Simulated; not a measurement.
# LiF: one crystal, several gaps

Griceite (LiF) (space group Fm3̄m, No. 225), with a = 4.028 Å. Every run used the same cell, in Quantum ESPRESSO.

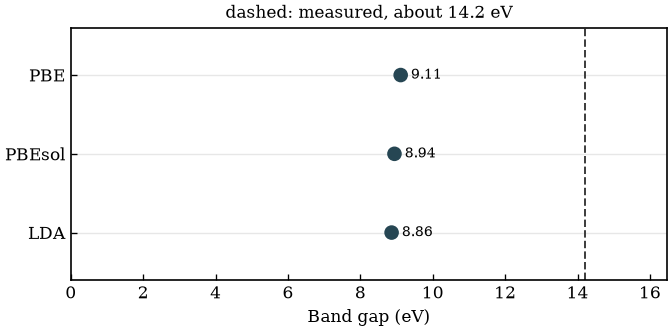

LDA gives the smallest gap, 8.86 eV, and PBE the largest, 9.11 eV. Beside the measured gap of about 14.2 eV, LDA lies 38 % too low and PBE 36 % too low.

Values given without a source come from calculations.

Wall times in the study that this comes from, which may hold more runs than are used here (LDA, LiF, 2 atoms), on shared hosts:

| program | run | k-mesh | cutoff | dense mesh | hardware | runs | wall time |
| --- | --- | --- | --- | --- | --- | --- | --- |
| Quantum ESPRESSO's pw.x | SCF | 8×8×8 | 84 Ry | – | 8 MPI ranks of Arm Neoverse V2 | 7 | 1.1 to 1.5 s each |
| Quantum ESPRESSO's pw.x | SCF | 10×10×10 | 84 Ry | – | 8 MPI ranks of Arm Neoverse V2 | 2 | 1.2 to 1.4 s each |
| Quantum ESPRESSO's pw.x | states at fixed density | 24×24×24 | 84 Ry | 24×24×24 | 8 MPI ranks of Arm Neoverse V2 | 2 | 4.4 to 4.6 s each |
| Quantum ESPRESSO's pw.x | bands at fixed density | – | 84 Ry | – | 8 MPI ranks of Arm Neoverse V2 | 12 | 0.77 to 1.6 s each |
| BoltzTraP2 | BoltzTraP2 interpolation and integration | – | – | 24×24×24 | 8 threads of Arm Neoverse V2 | 4 | 5 to 8 s each |
| Quantum ESPRESSO's ph.x | phonons by linear response | 10×10×10 | 84 Ry | – | 8 MPI ranks of Arm Neoverse V2 | 1 | 9.1 s |
| Quantum ESPRESSO's dynmat.x | zone-centre modes, IR and Raman | 10×10×10 | 84 Ry | – | 1 thread of Arm Neoverse V2 | 2 | 0.47 s each |
| Quantum ESPRESSO's pw.x | SCF | 10×10×10 | 45 Ry | – | 8 MPI ranks of Arm Neoverse V2 | 1 | 1.1 s |
| Quantum ESPRESSO's pw.x | states at fixed density | 24×24×24 | 45 Ry | 24×24×24 | 8 MPI ranks of Arm Neoverse V2 | 1 | 3.5 s |
| Quantum ESPRESSO's pw.x | bands at fixed density | – | 45 Ry | – | 8 MPI ranks of Arm Neoverse V2 | 3 | 0.92 to 1.4 s each |
| Quantum ESPRESSO's pw.x | cell relaxation | 10×10×10 | 84 Ry | – | 8 MPI ranks of Arm Neoverse V2 | 1 | 3.9 s |
| Quantum ESPRESSO's pw.x | SCF | 10×10×10 | 50 Ry | – | 8 MPI ranks of Arm Neoverse V2 | 1 | 1 s |
| Quantum ESPRESSO's pw.x | states at fixed density | 24×24×24 | 50 Ry | 24×24×24 | 8 MPI ranks of Arm Neoverse V2 | 1 | 2.9 s |
| Quantum ESPRESSO's pw.x | bands at fixed density | – | 50 Ry | – | 8 MPI ranks of Arm Neoverse V2 | 3 | 0.81 to 1.2 s each |

Each time is that of one step. Some steps read the files of earlier runs, which need not all be listed here.

[This study's Quantum ESPRESSO runs used version 7.5.]
